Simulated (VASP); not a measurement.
**Lattice vibrations of Cs2AgBiBr6**

Wanted: whether Cs2AgBiBr6 is dynamically stable, and its vibrational spectrum. The start is a cell from a database of measured crystal structures.

Calculated with VASP 6.6.1; PBEsol; plane waves and PAW (Bi, Cs_sv, Ag, Br).

## (1) Starting point

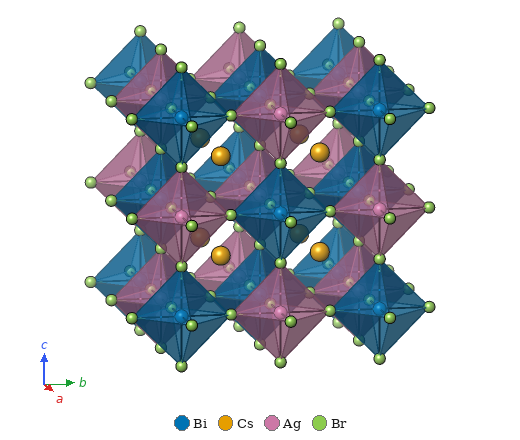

Start, viewed slightly off an axis; bismuth blue, caesium orange, silver pink, bromine green. This picture shows the conventional cell, with its axes. Some periodic images of atoms are drawn too.

## (2) Relax the host

Cell and atoms are relaxed first, so that later runs start from this functional's own cell.

The input, INCAR:

```
SYSTEM = Cs2AgBiBr6
PREC = Normal
ENCUT = 350
EDIFF = 1E-05
NELM = 120
ISMEAR = 0
SIGMA = 0.05
LREAL = Auto
ALGO = Fast
GGA = PS
NBANDS = 48
LASPH = .TRUE.
LORBIT = 11
LWAVE = .FALSE.
LCHARG = .FALSE.
KPAR = 2
NCORE = 2
IBRION = 2
NSW = 40
ISIF = 3
EDIFFG = -0.03
POTIM = 0.4
```

The input, POSCAR:

```
Cs2AgBiBr6
1.0
    0.0000000000      5.6161000000      5.6161000000
    5.6161000000      0.0000000000      5.6161000000
    5.6161000000      5.6161000000      0.0000000000
Bi Cs Ag Br
1 2 1 6
Direct
    0.0000000000      0.0000000000      0.0000000000
    0.7500000000      0.7500000000      0.7500000000
    0.2500000000      0.2500000000      0.2500000000
    0.5000000000      0.5000000000      0.5000000000
    0.7494500000      0.7494500000      0.2505500000
    0.2505500000      0.2505500000      0.7494500000
    0.7494500000      0.2505500000      0.2505500000
    0.7494500000      0.2505500000      0.7494500000
    0.2505500000      0.7494500000      0.7494500000
    0.2505500000      0.7494500000      0.2505500000
```

The input, KPOINTS:

```
Automatic mesh
0
Gamma
3 3 3
0 0 0
```

The projector-augmented-wave data sets are Bi, Cs_sv, Ag and Br (PBE family, release 64).

Launch:

```console
mpirun -np 4 vasp_std
```

What it wrote:

```text
[banner, memory and clock lines left out]
running    4 mpi-ranks, on    1 nodes
 distrk:  each k-point on    2 cores,    2 groups
 distr:  one band on    2 cores,    1 groups

 POSCAR found type information on POSCAR BiCsAgBr
 POSCAR found :  4 types and      10 ions
|                                                                             |
|               ----> ADVICE to this user running VASP <----                  |
|                                                                             |
|     You enforced a specific xc type in the INCAR file but a different       |
|     [... a line on the potential file left out ...]
|     I HOPE YOU KNOW WHAT YOU ARE DOING!                                     |
|                                                                             |

 LDA part: xc-table for (Slater+PW92), standard interpolation
 POSCAR, INCAR and KPOINTS ok, starting setup
 FFT: planning ... GRIDC
 FFT: planning ... GRID_SOFT
 FFT: planning ... GRID
 WAVECAR not read
 entering main loop
       N       E                     dE             d eps       ncg     rms          rms(c)
DAV:   1     0.438520534601E+03    0.43852E+03   -0.25292E+04   384   0.973E+02
DAV:   2     0.503917405150E+01   -0.43348E+03   -0.42455E+03   520   0.207E+02
DAV:   3    -0.324628290736E+02   -0.37502E+02   -0.37356E+02   456   0.695E+01
DAV:   4    -0.330085671147E+02   -0.54574E+00   -0.54499E+00   480   0.953E+00
DAV:   5    -0.330169169662E+02   -0.83499E-02   -0.83464E-02   488   0.106E+00    0.910E+00
RMM:   6    -0.318687858274E+02    0.11481E+01   -0.22983E+00   384   0.449E+00    0.600E+00
RMM:   7    -0.317865243310E+02    0.82261E-01   -0.11702E+00   384   0.264E+00    0.218E+00
RMM:   8    -0.317868639745E+02   -0.33964E-03   -0.93131E-02   384   0.106E+00    0.114E+00
RMM:   9    -0.317887363809E+02   -0.18724E-02   -0.37708E-02   384   0.756E-01    0.263E-01
RMM:  10    -0.317883069718E+02    0.42941E-03   -0.71655E-03   388   0.281E-01    0.173E-01
RMM:  11    -0.317884801685E+02   -0.17320E-03   -0.16525E-03   417   0.109E-01    0.110E-01
RMM:  12    -0.317884509057E+02    0.29263E-04   -0.45772E-04   384   0.683E-02    0.158E-02
RMM:  13    -0.317884442818E+02    0.66239E-05   -0.47668E-05   313   0.256E-02
   1 F= -.31788444E+02 E0= -.31788444E+02  d E =-.317884E+02
 curvature:   0.00 expect dE= 0.000E+00 dE for cont linesearch  0.000E+00
 trial: gam= 0.00000 g(F)=  0.192E-01 g(S)=  0.493E-03 ort = 0.000E+00 (trialstep = 0.100E+01)
 search vector abs. value=  0.197E-01
 bond charge predicted
       N       E                     dE             d eps       ncg     rms          rms(c)
DAV:   1    -0.318046161739E+02   -0.16165E-01   -0.11013E+00   448   0.347E+00    0.535E-01
RMM:   2    -0.318060844886E+02   -0.14683E-02   -0.51239E-02   384   0.812E-01    0.213E-01
RMM:   3    -0.318059023624E+02    0.18213E-03   -0.49797E-03   384   0.273E-01    0.137E-01
RMM:   4    -0.318057783472E+02    0.12402E-03   -0.13427E-03   384   0.124E-01    0.653E-02
RMM:   5    -0.318057929593E+02   -0.14612E-04   -0.18628E-04   385   0.508E-02    0.328E-02
RMM:   6    -0.318057971223E+02   -0.41630E-05   -0.40472E-05   281   0.220E-02
   2 F= -.31805797E+02 E0= -.31805797E+02  d E =-.173528E-01
[...]
3 F= -.31823479E+02 E0= -.31823479E+02  d E =-.350344E-01
[...]
4 F= -.31823969E+02 E0= -.31823969E+02  d E =-.355249E-01
[...]
5 F= -.31823654E+02 E0= -.31823654E+02  d E =-.352100E-01
[...]
6 F= -.31824014E+02 E0= -.31824014E+02  d E =-.355693E-01
[...]
7 F= -.31824036E+02 E0= -.31824036E+02  d E =-.355920E-01
 curvature:  -1.13 expect dE=-0.345E-02 dE for cont linesearch -0.205E-07
 trial: gam= 0.15641 g(F)=  0.790E-04 g(S)=  0.298E-02 ort =-0.189E-04 (trialstep = 0.151E+01)
 search vector abs. value=  0.354E-02
 bond charge predicted
       N       E                     dE             d eps       ncg     rms          rms(c)
DAV:   1    -0.318702408769E+02   -0.46203E-01   -0.88901E-01   408   0.455E+00    0.119E+00
RMM:   2    -0.318316572608E+02    0.38584E-01   -0.92206E-02   384   0.129E+00    0.516E-01
RMM:   3    -0.318265359265E+02    0.51213E-02   -0.21390E-02   384   0.476E-01    0.220E-01
RMM:   4    -0.318257845666E+02    0.75136E-03   -0.41257E-03   384   0.227E-01    0.151E-01
RMM:   5    -0.318257910066E+02   -0.64400E-05   -0.70749E-04   384   0.102E-01    0.502E-02
RMM:   6    -0.318258077349E+02   -0.16728E-04   -0.19194E-04   385   0.504E-02    0.217E-02
RMM:   7    -0.318258093257E+02   -0.15908E-05   -0.28256E-05   263   0.205E-02
   8 F= -.31825809E+02 E0= -.31825809E+02  d E =-.177309E-02
 trial-energy change:   -0.001773  1 .order   -0.001699   -0.004627    0.001230
 step:   1.2141(harm=  1.1959)  dis= 0.00124  next Energy=   -31.825930 (dE=-0.189E-02)
 reached required accuracy - stopping structural energy minimisation
```

Run time: 37 s. Hardware: 4 MPI ranks of Intel Xeon Platinum 8375C at 2.90GHz (Ice Lake), shared host; peak memory 0.76 GiB; 2.4 min of CPU time.

Lines that name or quote the potential files are left out of all logs, and their timing lines are given in words.

Parts of OUTCAR (step 2):

```text
ion  position               nearest neighbor table
   1  0.000  0.000  0.000-   5 2.81   6 2.81   7 2.81   8 2.81   9 2.81  10 2.81
   2  0.750  0.750  0.750-
   3  0.250  0.250  0.250-
   4  0.500  0.500  0.500-   5 2.80   6 2.80   7 2.80   8 2.80   9 2.80  10 2.80
   5  0.749  0.749  0.251-   4 2.80   1 2.81
   6  0.251  0.251  0.749-   4 2.80   1 2.81
   7  0.749  0.251  0.251-   4 2.80   1 2.81
   8  0.749  0.251  0.749-   4 2.80   1 2.81
   9  0.251  0.749  0.749-   4 2.80   1 2.81
  10  0.251  0.749  0.251-   4 2.80   1 2.81

  LATTYP: Found a face centered cubic cell.
 ALAT       =    11.2322000000

 Subroutine GETGRP returns: Found 48 space group operations
 (whereof 48 operations were pure point group operations)

The static configuration has the point symmetry O_h .

 Found      4 irreducible k-points:

   k-points           NKPTS =      4   k-points in BZ     NKDIM =      4   number of bands    NBANDS=     48

   dimension x,y,z NGX =    36 NGY =   36 NGZ =   36
   dimension x,y,z NGXF=    72 NGYF=   72 NGZF=   72

   ENCUT  =  350.0 eV  25.72 Ry    5.07 a.u.  12.12 12.12 12.12*2*pi/ulx,y,z

   NELECT =      76.0000    total number of electrons

 k-points in reciprocal lattice and weights: Automatic mesh
   0.00000000  0.00000000  0.00000000       0.037
   0.33333333  0.00000000  0.00000000       0.296
   0.33333333  0.33333333  0.00000000       0.222
  -0.33333333  0.33333333  0.00000000       0.444

 average (electrostatic) potential at core
       1 -65.8731       2 -48.8729       3 -48.8729       4 -76.1749       5 -63.6854
       6 -63.6854       7 -63.6854       8 -63.6854       9 -63.6854      10 -63.6854

 E-fermi :   1.2507

 k-point     1 :       0.0000    0.0000    0.0000
  band No.  band energies     occupation
    ...
     34       0.1229      2.00000
     35       0.1229      2.00000
     36       0.1229      2.00000
     37       0.7567      2.00000
     38       0.7567      2.00000
     39       3.4291      0.00000
     40       3.4291      0.00000
     41       3.4291      0.00000
     42       4.8357      0.00000
     43       5.7099      0.00000
    ...

 k-point     2 :       0.3333    0.0000    0.0000
  band No.  band energies     occupation
    ...
     34      -0.2380      2.00000
     35      -0.2380      2.00000
     36      -0.0562      2.00000
     37       0.2060      2.00000
     38       0.2060      2.00000
     39       2.7204      0.00000
     40       4.5415      0.00000
     41       4.5415      0.00000
     42       5.7331      0.00000
     43       6.2913      0.00000
    ...

 k-point     3 :       0.3333    0.3333    0.0000
  band No.  band energies     occupation
    ...
     34      -0.2633      2.00000
     35      -0.2633      2.00000
     36       0.1079      2.00000
     37       0.7515      2.00000
     38       0.7665      2.00000
     39       3.8444      0.00000
     40       3.8444      0.00000
     41       4.1373      0.00000
     42       6.0202      0.00000
     43       6.4125      0.00000
    ...

  Total        0.1412137      0.1412137      0.1412137     -0.0000000     -0.0000000      0.0000000
  in kB        0.6502407      0.6502407      0.6502407     -0.0000000     -0.0000000      0.0000000
  external PRESSURE =       0.6502407 kB  Pullay stress =       0.0000000 kB

  energy-cutoff  :      350.00
  volume of cell :      347.95
      direct lattice vectors                 reciprocal lattice vectors
    -0.000000000  5.582487815  5.582487815    -0.089565802  0.089565802  0.089565802
     5.582487815 -0.000000000  5.582487815     0.089565802 -0.089565802  0.089565802
     5.582487815  5.582487815  0.000000000     0.089565802  0.089565802 -0.089565802

 POSITION                                       TOTAL-FORCE (eV/Angst)
 -----------------------------------------------------------------------------------
      0.00000      0.00000      0.00000        -0.000000      0.000000     -0.000000
      8.37373      8.37373      8.37373        -0.000000      0.000000     -0.000000
      2.79124      2.79124      2.79124        -0.000000      0.000000     -0.000000
      5.58249      5.58249      5.58249        -0.000000      0.000000     -0.000000
      5.58249      5.58249      8.32663        -0.000000      0.000000     -0.011391
      5.58249      5.58249      2.83835        -0.000000      0.000000      0.011391
      2.83835      5.58249      5.58249         0.011391      0.000000     -0.000000
      5.58249      8.32663      5.58249        -0.000000     -0.011391     -0.000000
      8.32663      5.58249      5.58249        -0.011391      0.000000     -0.000000
      5.58249      2.83835      5.58249        -0.000000      0.011391     -0.000000
 -----------------------------------------------------------------------------------
    total drift:                                0.000000      0.000000      0.000000

  FREE ENERGIE OF THE ION-ELECTRON SYSTEM (eV)
  ---------------------------------------------------
  free  energy   TOTEN  =       -31.8258093257 eV

  energy  without entropy=      -31.8258093257  energy(sigma->0) =      -31.82580933

 reached required accuracy - stopping structural energy minimisation

 total charge
# of ion       s       p       d       tot
------------------------------------------
    1        1.840   1.408   0.186   3.435
    2        1.850   4.698   0.019   6.567
    3        1.850   4.698   0.019   6.567
    4        0.263   0.207   9.298   9.767
    5        1.606   3.221   0.014   4.840
    6        1.606   3.221   0.014   4.840
    7        1.606   3.221   0.014   4.840
    8        1.606   3.221   0.014   4.840
    9        1.606   3.221   0.014   4.840
   10        1.606   3.221   0.014   4.840
--------------------------------------------------
tot         15.437  30.334   9.606  55.376

[... 1 further part left out ...]
```

CONTCAR:

```
Cs2AgBiBr6
   1.00000000000000
    -0.0000000000000000    5.5824878148071866    5.5824878148071866
     5.5824878148071866   -0.0000000000000000    5.5824878148071866
     5.5824878148071866    5.5824878148071866    0.0000000000000000
  Bi              Cs              Ag              Br
     1     2     1     6
Direct
     0.0000000000000000    0.0000000000000000    0.0000000000000000
     0.7500000000000000    0.7500000000000000    0.7500000000000000
     0.2500000000000000    0.2500000000000000    0.2500000000000000
     0.5000000000000000    0.5000000000000000    0.5000000000000000
     0.7457810255201011    0.7457810255201011    0.2542189744798988
     0.2542189744798988    0.2542189744798988    0.7457810255201011
     0.7457810255201011    0.2542189744798988    0.2542189744798988
     0.7457810255201011    0.2542189744798988    0.7457810255201011
     0.2542189744798988    0.7457810255201011    0.7457810255201011
     0.2542189744798988    0.7457810255201011    0.2542189744798988
```

The gap is read on the k-mesh alone, so it is an upper bound where the band edges lie off the mesh. The PAW data sets were made with PBE, which is usual practice but a small mismatch for other functionals. The data set Bi keeps the semicore shell frozen, which is cheaper and a little less accurate. The run keeps the 48 symmetry operations of its start, so it cannot find a distortion of lower symmetry.

Step by step:

```csv
step,energy less that of the first step (eV),largest force (eV/Å),pressure (GPa),volume (Å³)
1,0.0000,0.2879,-0.09,354.27
2,-0.0174,0.2102,-0.20,353.42
3,-0.0350,0.0450,-0.25,350.90
4,-0.0355,0.0333,-0.21,351.15
5,-0.0352,0.0117,-0.18,351.60
6,-0.0356,0.0068,-0.22,351.32
7,-0.0356,0.0185,-0.23,351.26
8,-0.0374,0.0114,0.07,347.95
```

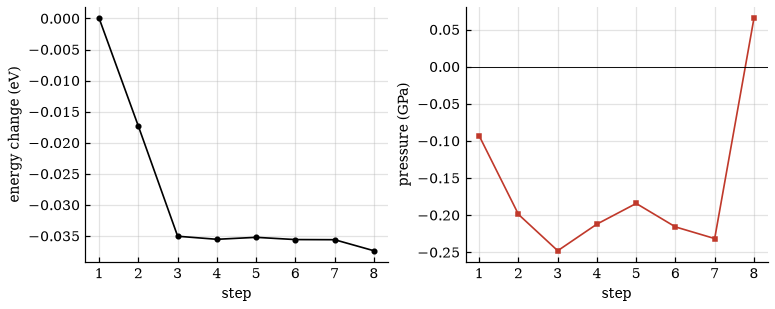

Energy and pressure along the relaxation.

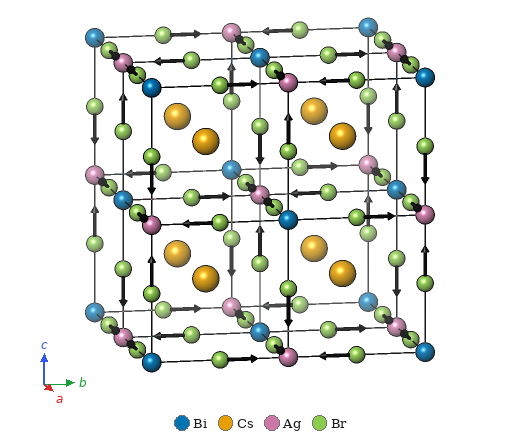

Displacements in the relaxation, exaggerated, measured against the changing cell; the longest in the cell stands for 0.04 Å. Some periodic images of atoms are drawn too.

```csv
"conventional cell, symmetrised",before,after,change
a (Å),11.232,11.165,-0.6 %
b (Å),11.232,11.165,-0.6 %
c (Å),11.232,11.165,-0.6 %
volume (Å³/atom),35.43,34.79,-1.8 %
```

The atoms that moved most (Å, as changes of fractional coordinates times the final cell):

```csv
atom,dx,dy,dz,length
Br5,0.000,0.000,-0.041,0.041
Br6,0.000,0.000,0.041,0.041
Br7,0.041,0.000,0.000,0.041
Br8,0.000,-0.041,0.000,0.041
Br9,-0.041,0.000,0.000,0.041
Br10,0.000,0.041,0.000,0.041
```

Final coordinates:

```
Bi Cs Ag Br
1.0
     0.00000    5.58249    5.58249
     5.58249    0.00000    5.58249
     5.58249    5.58249    0.00000
Bi Cs Ag Br
1 2 1 6
Direct
  0.00000 0.00000 0.00000
  0.75000 0.75000 0.75000
  0.25000 0.25000 0.25000
  0.50000 0.50000 0.50000
  0.74578 0.74578 0.25422
  0.25422 0.25422 0.74578
  0.74578 0.25422 0.25422
  0.74578 0.25422 0.74578
  0.25422 0.74578 0.74578
  0.25422 0.74578 0.25422
```

This step gave:

```yaml
electronic_cycles: 51
electrons: 76
free_energy_toten: -31.83 eV
fermi_energy: 1.251 eV
pressure: 0.06502 GPa
metallic: no
gap_on_the_k_mesh: 1.742 eV
least_direct_gap_on_the_k_mesh: 2.430 eV
```

The run ended after 8 ionic steps, 0.037 eV below its first step, once forces and stress met EDIFFG = -0.03.

[end of part 1 of 4]

[Lines on the potential files, build, host, timing and source positions are cut from VASP's logs without a mark.]

[Logs are printed without paths, hosts, clocks, repeated set-up lines and the standing remarks that a program may print on its own settings, such as how far it seeks lower states.]

[Hosts, paths, dates, database ids (printed as entryN), source tags and the programs' standing remarks are cut or masked in the printed files.]

[Runs that stopped without an error message from VASP are left out.]
